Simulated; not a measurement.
**Run report: SnSbS, geometry relaxation (part 1 of 3)**

System: SnSbS (3 atoms in the cell).
Method: DFT PBE, scalar-relativistic, plane waves, PAW, no spin polarisation.

The structure was made by a generator, so it may or may not be a known phase.

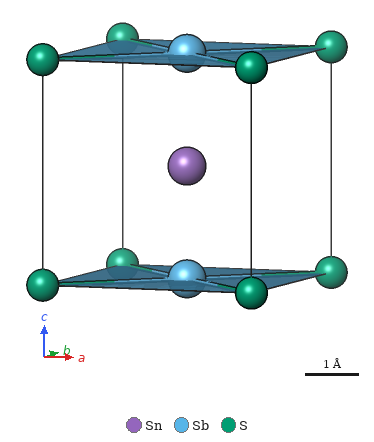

**Figure 1.** The input geometry (polyhedral view of the cell of the calculation, seen at an oblique angle; polyhedra are completed across the faces of the cell).

The input:
```yaml
crystal:
  lattice:
    - [4.29046969, 0.0, 0.0]
    - [0.0, 4.29046969, 0.0]
    - [0.0, 0.0, 4.35201508]
  atoms:
    - { symbol: Sn, position: [0.5, 0.5, 0.5] }
    - { symbol: Sb, position: [0.5, 0.5, 0.0] }
    - { symbol: S, position: [0.0, 0.0, 0.0] }
basis:
  ecutwfc: 420
kpoints:
  mp_grid: { grid: [4, 4, 4] }
hamiltonian:
  xc: pbe
scf:
  occupations: { method: gaussian, width: 0.1 }
  lower_state_search: "off"
output:
  forces: true
  stress: true
  eigenvalues: true
relax:
  adjacent_minimum: "off"
  f_tol: 0.04
  max_steps: 70
  cell: { stress_tol: 0.4 }
```

Command:
```bash
dft run input.yaml --threads 1 --pin off --max-ram 2560MiB --backend cpu --events-out ev --progress --plain --runs-dir out
```

Log:
```
Engine: dft, x86_64-unknown-linux-gnu
Pseudopotentials: kind: paw
Pseudopotential: Sn, paw, valence charge 14, recommended cutoff 420 eV (normal), Sn.paw
Pseudopotential: Sb, paw, valence charge 15, recommended cutoff 420 eV (normal), Sb.paw
Pseudopotential: S, paw, valence charge 6, recommended cutoff 420 eV (normal), S.paw
Functional definition: PBE
  parameter kappa = 0.804
  parameter beta = 0.06672455060314922
  exchange = pbe_x(kappa = kappa, mu = beta*pi^2/3)
  correlation = pbe_c(beta = beta)
Crystal: 3 atoms, lattice volume = 80.112 Å³
Basis set: ecut = 420 eV, 1559 PW (Γ), exchange–correlation on 60×60×60 points (8 copies of the dense FFT grid, shifted against one another)
Bands: 22, of which v1, the nominal top of the filled ones, is band 18 counted from 1 (17 counted from 0)
Symmetry: 16 space group operations
Space group: P4/mmm (ITA 123), of the structure as read, at distance tolerance 4.3e-5 Å
k-points: 18 of 64
Non-local potential: Sn, projectors of the file, l = 0: 2, l = 1: 2, l = 2: 2, l = 3: 2
Non-local potential: Sb, projectors of the file, l = 0: 2, l = 1: 2, l = 2: 2, l = 3: 2
Non-local potential: S, projectors of the file, l = 0: 2, l = 1: 2, l = 2: 2
PAW form: soft (Blöchl's): semilocal exchange-correlation on the pseudo side does not see the compensation charge
PAW one-centre angular grid: Sn, 590 points (default); XC on 64 Gauss nodes
PAW one-centre angular grid: Sb, 590 points (default); XC on 64 Gauss nodes
PAW one-centre angular grid: S, 110 points (default); XC on 64 Gauss nodes
Initial density: superposition of atomic densities (neutral atoms: chi_scale 0, normalization atom), corrected by the library's trained network
Initial wavefunctions: pseudopotential atomic-orbital guess
Functional: x = pbe(κ = 0.804, μ = 0.2195149727645171), c = pbe(β = 0.06672455060314922)
SCF iter   1: F=—  HF=-13403.351221 eV  |F-HF|=—  |Δ(HF+E_count)|=         —  Δρ=5.21e-3  dr2=5.06e-2  ethr=1.77e-3  ⟨swp⟩=7.6  Hψ=2200  notcnv=0
preconditioner: auto → Resta (q_TF=auto, 2.377 Å⁻¹)  ε∞=4.3  [insulator: Δε(μ)=0.179 eV  Ē_g=8.854 eV  σ=0.100 eV  W_gap=0.58  n_scr=18 (ndim 8)  ℏωp=16.1 eV  f_vac=0.000  D(μ)=3.15/eV (n_scr^D=26)  ε∞_Penn≈4.3]
SCF iter   2: F=—  HF=-13403.341072 eV  |F-HF|=—  |Δ(HF+E_count)|=   1.01e-2  Δρ=2.47e-3  dr2=7.77e-3  ethr=1.45e-4  ⟨swp⟩=1.5  Hψ=553  notcnv=0  defer=1
SCF iter   3: F=—  HF=-13403.339278 eV  |F-HF|=—  |Δ(HF+E_count)|=   1.79e-3  Δρ=6.51e-4  dr2=7.78e-4  ethr=2.22e-5  ⟨swp⟩=2.0  Hψ=514  notcnv=0  defer=1
SCF iter   4: F=—  HF=-13403.339199 eV  |F-HF|=—  |Δ(HF+E_count)|=   7.90e-5  Δρ=2.62e-4  dr2=6.65e-5  ethr=2.22e-6  ⟨swp⟩=2.0  Hψ=520  notcnv=0  defer=1
SCF iter   5: F=—  HF=-13403.339365 eV  |F-HF|=—  |Δ(HF+E_count)|=   1.66e-4  Δρ=5.93e-5  dr2=3.85e-6  ethr=1.90e-7  ⟨swp⟩=2.3  Hψ=534  notcnv=0  defer=1
SCF iter   6: F=—  HF=-13403.339366 eV  |F-HF|=—  |Δ(HF+E_count)|=   1.42e-6  Δρ=2.02e-5  dr2=4.04e-7  ethr=1.10e-8  ⟨swp⟩=2.0  Hψ=647  notcnv=0  defer=1
SCF iter   7: F=-13403.339367 eV  HF=-13403.339367 eV  |F-HF|=3.59e-9  |Δ(HF+E_count)|=   3.80e-7  Δρ=4.91e-6  dr2=2.56e-8  ethr=2.86e-10  ⟨swp⟩=9.2  Hψ=2047  notcnv=0
SCF 1 converged in 7 iterations: F = -13403.339367 eV  dr2 = 2.56e-8
  greatest PAW one-centre occupation: 0.999 electrons in one spin orbital (limit 2), on the Sb atom at site 1 (counted from 0), in its partial waves of l = 2
relax step   1: F+E_penalty+E_count = -13403.33936655 eV  Δ(F+E_penalty+E_count) = +0.000e0 eV  max|allowed force component| = 4.207e-30 eV/Å  Δτ_max = 0.0000 Å  P = +33.322 GPa  Ω = 80.112 Å³  (7 SCF iters, dr2 threshold 1.00e-7 eV, accepted)
Crystal: 3 atoms, lattice volume = 83.724 Å³
Basis set: ecut = 420 eV, 1655 PW (Γ), exchange–correlation on 60×60×60 points (8 copies of the dense FFT grid, shifted against one another)
Initial density: handed on by an earlier stage of this run
Initial wavefunctions: those handed on with the density
iter 1 solved again at ethr=9.69e-5 eV; its pass at ethr=3.10e-3 eV (dr2=3.39e-2 eV) is discarded
SCF iter   1: F=—  HF=-13405.414141 eV  |F-HF|=—  |Δ(HF+E_count)|=         —  Δρ=4.65e-3  dr2=3.41e-2  ethr=9.69e-5  ⟨swp⟩=1.5  Hψ=2660  notcnv=0
preconditioner: auto → Kerker (q_TF=auto, 2.359 Å⁻¹)  [metal: Δε(μ)=0.041 eV  Ē_g=8.509 eV  σ=0.100 eV  W_gap=0.22  n_scr=18 (ndim 8)  ℏωp=15.7 eV  f_vac=0.009  D(μ)=5.24/eV (n_scr^D=56)]
SCF iter   2: F=—  HF=-13405.408925 eV  |F-HF|=—  |Δ(HF+E_count)|=   5.22e-3  Δρ=2.66e-3  dr2=1.09e-2  ethr=9.69e-5  ⟨swp⟩=1.1  Hψ=397  notcnv=0
SCF iter   3: F=—  HF=-13405.406220 eV  |F-HF|=—  |Δ(HF+E_count)|=   2.71e-3  Δρ=5.29e-4  dr2=5.68e-4  ethr=3.10e-5  ⟨swp⟩=2.1  Hψ=497  notcnv=0
SCF iter   4: F=—  HF=-13405.406180 eV  |F-HF|=—  |Δ(HF+E_count)|=   3.96e-5  Δρ=2.18e-4  dr2=7.11e-5  ethr=1.62e-6  ⟨swp⟩=2.1  Hψ=522  notcnv=0
SCF iter   5: F=—  HF=-13405.406257 eV  |F-HF|=—  |Δ(HF+E_count)|=   7.63e-5  Δρ=6.39e-5  dr2=7.21e-6  ethr=2.03e-7  ⟨swp⟩=2.0  Hψ=504  notcnv=0
SCF iter   6: F=—  HF=-13405.406259 eV  |F-HF|=—  |Δ(HF+E_count)|=   2.48e-6  Δρ=2.65e-5  dr2=9.59e-7  ethr=2.06e-8  ⟨swp⟩=2.0  Hψ=623  notcnv=0
SCF iter   7: F=-13405.406259 eV  HF=-13405.406259 eV  |F-HF|=1.11e-7  |Δ(HF+E_count)|=   1.51e-7  Δρ=1.03e-5  dr2=1.77e-7  ethr=8.57e-10  ⟨swp⟩=7.4  Hψ=1907  notcnv=0
SCF 2 converged in 7 iterations: F = -13405.406259 eV  dr2 = 1.77e-7
  greatest PAW one-centre occupation: 0.997 electrons in one spin orbital (limit 2), on the Sb atom at site 1 (counted from 0), in its partial waves of l = 2
relax step   2: F+E_penalty+E_count = -13405.40625938 eV  Δ(F+E_penalty+E_count) = -2.067e0 eV  max|allowed force component| = 2.735e-29 eV/Å  Δτ_max = 0.0000 Å  P = +20.116 GPa  Ω = 83.724 Å³  energy of the carried Pulay correction = -2.348e-3 eV  (7 SCF iters, dr2 threshold 3.00e-7 eV, accepted)
Crystal: 3 atoms, lattice volume = 86.322 Å³
Basis set: ecut = 420 eV, 1671 PW (Γ), exchange–correlation on 60×60×60 points (8 copies of the dense FFT grid, shifted against one another)
iter 1 solved again at ethr=6.62e-5 eV; its pass at ethr=3.10e-3 eV (dr2=2.32e-2 eV) is discarded
SCF iter   1: F=—  HF=-13406.803272 eV  |F-HF|=—  |Δ(HF+E_count)|=         —  Δρ=3.59e-3  dr2=2.28e-2  ethr=6.62e-5  ⟨swp⟩=1.5  Hψ=2601  notcnv=0
preconditioner: auto → LDOS  [metal: Δε(μ)=0.015 eV  Ē_g=8.234 eV  σ=0.100 eV  W_gap=0.08  n_scr=18 (ndim 8)  ℏωp=15.5 eV  f_vac=0.012  D(μ)=4.63/eV (n_scr^D=40)  β→1.0]
SCF iter   2: F=—  HF=-13406.800843 eV  |F-HF|=—  |Δ(HF+E_count)|=   2.43e-3  Δρ=1.65e-3  dr2=4.30e-3  ethr=6.51e-5  ⟨swp⟩=2.7  Hψ=710  notcnv=0
SCF iter   3: F=—  HF=-13406.800369 eV  |F-HF|=—  |Δ(HF+E_count)|=   4.74e-4  Δρ=1.12e-3  dr2=2.59e-3  ethr=1.23e-5  ⟨swp⟩=2.6  Hψ=770  notcnv=0
SCF iter   4: F=—  HF=-13406.799788 eV  |F-HF|=—  |Δ(HF+E_count)|=   5.81e-4  Δρ=3.43e-4  dr2=2.41e-4  ethr=7.39e-6  ⟨swp⟩=2.0  Hψ=582  notcnv=0
SCF iter   5: F=—  HF=-13406.799815 eV  |F-HF|=—  |Δ(HF+E_count)|=   2.64e-5  Δρ=1.00e-4  dr2=1.62e-5  ethr=6.90e-7  ⟨swp⟩=2.8  Hψ=628  notcnv=0
SCF iter   6: F=—  HF=-13406.799814 eV  |F-HF|=—  |Δ(HF+E_count)|=   1.21e-6  Δρ=3.39e-5  dr2=1.78e-6  ethr=4.63e-8  ⟨swp⟩=2.0  Hψ=594  notcnv=0
SCF iter   7: F=-13406.799814 eV  HF=-13406.799814 eV  |F-HF|=6.51e-8  |Δ(HF+E_count)|=   4.60e-7  Δρ=1.36e-5  dr2=1.58e-7  ethr=8.57e-10  ⟨swp⟩=7.8  Hψ=1994  notcnv=0
SCF 3 converged in 7 iterations: F = -13406.799814 eV  dr2 = 1.58e-7
relax step   3: F+E_penalty+E_count = -13406.79981393 eV  Δ(F+E_penalty+E_count) = -1.394e0 eV  max|allowed force component| = 2.945e-29 eV/Å  Δτ_max = 0.0000 Å  P = +12.439 GPa  Ω = 86.322 Å³  energy of the carried Pulay correction = -4.303e-3 eV  (7 SCF iters, dr2 threshold 3.00e-7 eV, accepted)
Crystal: 3 atoms, lattice volume = 87.737 Å³
Basis set: ecut = 420 eV, 1685 PW (Γ), exchange–correlation on 60×60×60 points (8 copies of the dense FFT grid, shifted against one another)
iter 1 solved again at ethr=5.01e-5 eV; its pass at ethr=3.10e-3 eV (dr2=1.75e-2 eV) is discarded
SCF iter   1: F=—  HF=-13407.943554 eV  |F-HF|=—  |Δ(HF+E_count)|=         —  Δρ=3.19e-3  dr2=1.70e-2  ethr=5.01e-5  ⟨swp⟩=1.7  Hψ=2555  notcnv=0
preconditioner: auto → LDOS  [metal: Δε(μ)=0.118 eV  Ē_g=8.110 eV  σ=0.100 eV  W_gap=0.49  n_scr=18 (ndim 8)  ℏωp=15.4 eV  f_vac=0.015  D(μ)=2.57/eV (n_scr^D=18)  β→1.0]
SCF iter   2: F=—  HF=-13407.941689 eV  |F-HF|=—  |Δ(HF+E_count)|=   1.87e-3  Δρ=1.46e-3  dr2=1.66e-3  ethr=4.85e-5  ⟨swp⟩=2.0  Hψ=637  notcnv=0
SCF iter   3: F=—  HF=-13407.941236 eV  |F-HF|=—  |Δ(HF+E_count)|=   4.52e-4  Δρ=5.36e-4  dr2=4.93e-4  ethr=4.74e-6  ⟨swp⟩=2.0  Hψ=711  notcnv=0
SCF iter   4: F=—  HF=-13407.941137 eV  |F-HF|=—  |Δ(HF+E_count)|=   9.96e-5  Δρ=2.30e-4  dr2=1.19e-4  ethr=1.41e-6  ⟨swp⟩=2.0  Hψ=519  notcnv=0
SCF iter   5: F=—  HF=-13407.941399 eV  |F-HF|=—  |Δ(HF+E_count)|=   2.63e-4  Δρ=6.80e-5  dr2=8.45e-6  ethr=3.40e-7  ⟨swp⟩=1.9  Hψ=468  notcnv=0
SCF iter   6: F=-13407.941398 eV  HF=-13407.941398 eV  |F-HF|=2.13e-8  |Δ(HF+E_count)|=   1.42e-6  Δρ=8.46e-6  dr2=7.18e-8  ethr=8.57e-10  ⟨swp⟩=6.2  Hψ=2201  notcnv=0
SCF 4 converged in 6 iterations: F = -13407.941398 eV  dr2 = 7.18e-8
relax step   4: F+E_penalty+E_count = -13407.94139791 eV  Δ(F+E_penalty+E_count) = -1.142e0 eV  max|allowed force component| = 1.933e-29 eV/Å  Δτ_max = 0.0000 Å  P = +8.019 GPa  Ω = 87.737 Å³  energy of the carried Pulay correction = -5.835e-3 eV  (6 SCF iters, dr2 threshold 3.00e-7 eV, accepted)
Crystal: 3 atoms, lattice volume = 88.194 Å³
Basis set: ecut = 420 eV, 1697 PW (Γ), exchange–correlation on 60×60×60 points (8 copies of the dense FFT grid, shifted against one another)
iter 1 solved again at ethr=2.28e-5 eV; its pass at ethr=3.10e-3 eV (dr2=7.96e-3 eV) is discarded
SCF iter   1: F=—  HF=-13408.822819 eV  |F-HF|=—  |Δ(HF+E_count)|=         —  Δρ=2.72e-3  dr2=7.58e-3  ethr=2.28e-5  ⟨swp⟩=2.0  Hψ=2618  notcnv=0
preconditioner: auto → LDOS  [insulator: Δε(μ)=0.144 eV  Ē_g=8.088 eV  σ=0.100 eV  W_gap=0.60  n_scr=18 (ndim 8)  ℏωp=15.3 eV  f_vac=0.013  D(μ)=1.54/eV (n_scr^D=6)  ε∞_Penn≈4.6  β→1.0]
SCF iter   2: F=—  HF=-13408.821603 eV  |F-HF|=—  |Δ(HF+E_count)|=   1.22e-3  Δρ=1.07e-3  dr2=7.65e-4  ethr=2.16e-5  ⟨swp⟩=2.2  Hψ=693  notcnv=0
SCF iter   3: F=—  HF=-13408.821329 eV  |F-HF|=—  |Δ(HF+E_count)|=   2.75e-4  Δρ=3.49e-4  dr2=1.21e-4  ethr=2.19e-6  ⟨swp⟩=2.0  Hψ=712  notcnv=0
SCF iter   4: F=—  HF=-13408.821792 eV  |F-HF|=—  |Δ(HF+E_count)|=   4.63e-4  Δρ=8.31e-5  dr2=9.79e-6  ethr=3.46e-7  ⟨swp⟩=2.1  Hψ=620  notcnv=0
SCF iter   5: F=—  HF=-13408.821790 eV  |F-HF|=—  |Δ(HF+E_count)|=   1.71e-6  Δρ=2.37e-5  dr2=8.56e-7  ethr=2.80e-8  ⟨swp⟩=2.9  Hψ=744  notcnv=0
SCF iter   6: F=-13408.821790 eV  HF=-13408.821790 eV  |F-HF|=1.13e-8  |Δ(HF+E_count)|=   4.64e-8  Δρ=4.57e-6  dr2=2.29e-8  ethr=8.57e-10  ⟨swp⟩=7.0  Hψ=1858  notcnv=0
SCF 5 converged in 6 iterations: F = -13408.821790 eV  dr2 = 2.29e-8
relax step   5: F+E_penalty+E_count = -13408.82179032 eV  Δ(F+E_penalty+E_count) = -8.804e-1 eV  max|allowed force component| = 1.486e-29 eV/Å  Δτ_max = 0.0000 Å  P = +5.325 GPa  Ω = 88.194 Å³  energy of the carried Pulay correction = -7.040e-3 eV  (6 SCF iters, dr2 threshold 3.00e-7 eV, accepted)
Crystal: 3 atoms, lattice volume = 88.274 Å³
Basis set: ecut = 420 eV, 1715 PW (Γ), exchange–correlation on 60×60×60 points (8 copies of the dense FFT grid, shifted against one another)
iter 1 solved again at ethr=5.03e-5 eV; its pass at ethr=3.10e-3 eV (dr2=1.76e-2 eV) is discarded
SCF iter   1: F=—  HF=-13409.410232 eV  |F-HF|=—  |Δ(HF+E_count)|=         —  Δρ=3.19e-3  dr2=1.80e-2  ethr=5.03e-5  ⟨swp⟩=1.6  Hψ=2533  notcnv=0
preconditioner: auto → LDOS  [metal: Δε(μ)=0.020 eV  Ē_g=8.113 eV  σ=0.100 eV  W_gap=0.11  n_scr=20 (ndim 8)  ℏωp=15.3 eV  f_vac=0.010  D(μ)=1.83/eV (n_scr^D=6)  β→1.0]
SCF iter   2: F=—  HF=-13409.407319 eV  |F-HF|=—  |Δ(HF+E_count)|=   2.91e-3  Δρ=1.75e-3  dr2=5.35e-3  ethr=5.03e-5  ⟨swp⟩=2.0  Hψ=528  notcnv=0
SCF iter   3: F=—  HF=-13409.406140 eV  |F-HF|=—  |Δ(HF+E_count)|=   1.18e-3  Δρ=2.34e-4  dr2=1.08e-4  ethr=1.53e-5  ⟨swp⟩=2.0  Hψ=494  notcnv=0
SCF iter   4: F=—  HF=-13409.406625 eV  |F-HF|=—  |Δ(HF+E_count)|=   4.85e-4  Δρ=7.25e-5  dr2=8.23e-6  ethr=3.09e-7  ⟨swp⟩=2.2  Hψ=525  notcnv=0
SCF iter   5: F=—  HF=-13409.406626 eV  |F-HF|=—  |Δ(HF+E_count)|=   1.12e-6  Δρ=2.69e-5  dr2=8.96e-7  ethr=2.35e-8  ⟨swp⟩=2.0  Hψ=660  notcnv=0
SCF iter   6: F=-13409.406626 eV  HF=-13409.406626 eV  |F-HF|=4.03e-8  |Δ(HF+E_count)|=   1.16e-8  Δρ=8.35e-6  dr2=7.28e-8  ethr=8.57e-10  ⟨swp⟩=7.2  Hψ=1926  notcnv=0
SCF 6 converged in 6 iterations: F = -13409.406626 eV  dr2 = 7.28e-8
  greatest PAW one-centre occupation: 0.998 electrons in one spin orbital (limit 2), on the Sb atom at site 1 (counted from 0), in its partial waves of l = 2
relax step   6: F+E_penalty+E_count = -13409.40662619 eV  Δ(F+E_penalty+E_count) = -5.848e-1 eV  max|allowed force component| = 1.959e-29 eV/Å  Δτ_max = 0.0000 Å  P = +2.260 GPa  Ω = 88.274 Å³  energy of the carried Pulay correction = -8.124e-3 eV  (6 SCF iters, dr2 threshold 3.00e-7 eV, accepted)
Crystal: 3 atoms, lattice volume = 82.415 Å³
Basis set: ecut = 420 eV, 1603 PW (Γ), exchange–correlation on 60×60×60 points (8 copies of the dense FFT grid, shifted against one another)
iter 1 solved again at ethr=2.03e-4 eV; its pass at ethr=3.10e-3 eV (dr2=7.11e-2 eV) is discarded
```

Run time: the PBE cell relaxation behind this (3 atoms in its input) needed 95 s on one thread of AMD EPYC (Zen 3), with a peak memory of 0.4 GiB. The host was shared, so the time is rough. The program was a development build.
